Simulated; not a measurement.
# AlGaAs2N: the cost of one run

Method: DFT PBE+D3(BJ), scalar-relativistic, plane waves, PAW.

2 further runs of the same task are left out: 2 set aside as unsound or not needed. Runs told in other sessions of the task aren't counted.

## Step 1: The starting structure

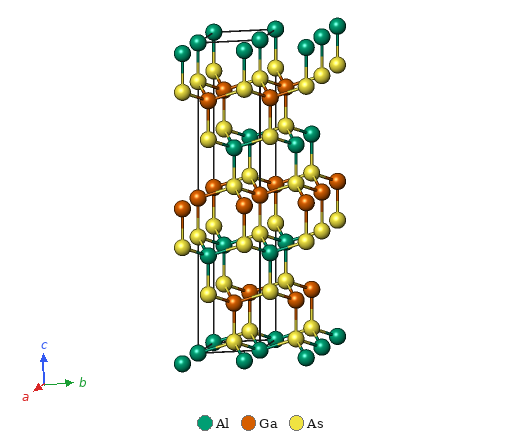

The starting structure, seen slightly off an axis (aluminium teal, gallium orange, arsenic yellow). 2×2×1 cells are drawn. Atoms on the faces are drawn again on the opposite ones. The cell drawn here is the conventional one.

Coordinates:

```
Al Ga As
1.0
     2.00566    1.15797    6.54588
    -2.00566    1.15797    6.54588
     0.00000   -2.31594    6.54588
Al Ga As
1 1 2
Direct
  0.99976 0.99976 0.99976
  0.50013 0.50013 0.50013
  0.12484 0.12484 0.12484
  0.62527 0.62527 0.62527
```

The structure comes from the Materials Project (structure only).

## Step 6: Plan of the scan

Atoms count from 1 in the order of the input.

N2 is moved over the surface cell at a fixed height above a rigid substrate; the origin of the map has the adsorbate above As8; the height is held at 2.90 Å.

The axes are (1) position of N9 along the first surface vector, from above As8: 6 values from 0.000 to 0.833, periodic; (2) position of N9 along the second surface vector, from above As8: 6 values from 0.000 to 0.833, periodic.

Nothing else is relaxed. Points are written as (first, second).

The two vectors of the plane (Å): (4.011, 0.000, 0.000); (-2.005, 3.473, 0.000).

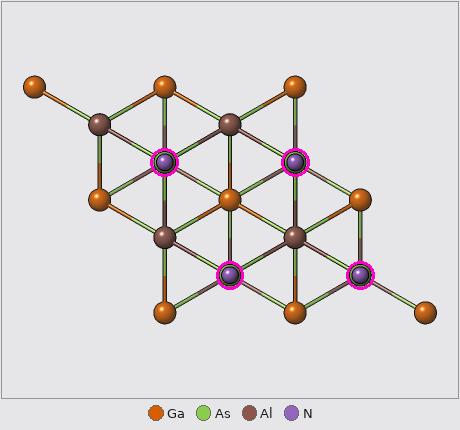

The geometry at (0/6, 0/6) of the map's two axes. Rings mark the moved atoms.

(The set-up runs are not shown.)

## Step 7: Point (0/6, 0/6) of the map's two axes

input.yaml reads:

```yaml
crystal:
  lattice:
    - [4.0106007653, 0.0, 0.0]
    - [-2.0053003827, 3.4732821472, 0.0]
    - [0.0, 0.0, 29.2197891503]
  atoms:
    - { symbol: Ga, position: [0.3333333333, 0.6666666667, 0.1368935272] }
    - { symbol: As, position: [0.6666666667, 0.3333333333, 0.165227081] }
    - { symbol: Al, position: [0.6666666667, 0.3333333333, 0.2491975099] }
    - { symbol: As, position: [0.0, 0.0, 0.2767148897] }
    - { symbol: Ga, position: [0.0, 0.0, 0.3628614076] }
    - { symbol: As, position: [0.3333333333, 0.6666666667, 0.3899648395] }
    - { symbol: Al, position: [0.3333333333, 0.6666666667, 0.4762342211] }
    - { symbol: As, position: [0.6666666667, 0.3333333333, 0.503760964] }
    - { symbol: "N", position: [0.6666666667, 0.3333333333, 0.6030087712] }
    - { symbol: "N", position: [0.6666666667, 0.3333333333, 0.6406544912] }
basis:
  ecutwfc: 420
kpoints:
  mp_grid: { grid: [9, 9, 1] }
hamiltonian:
  xc: pbe
  pseudopotentials: { kind: paw, paw: { folder: soft_1 } }
  dispersion: d3bj
scf:
  occupations: { method: gaussian, width: 0.05 }
output:
  forces: true
  eigenvalues: true
efield:
  axis: 3
  dipole_correction: true
  ramp_width: 0.04
```

Launch:

```console
> dft run input.yaml --threads 1 --pin off --max-ram 3072MiB --backend cpu --events-out ev --progress --plain --runs-dir out
```

What time and memory should one allow on 1 thread of Arm Neoverse V2, shared host?

About 67 s, with a peak of 0.64 GiB.
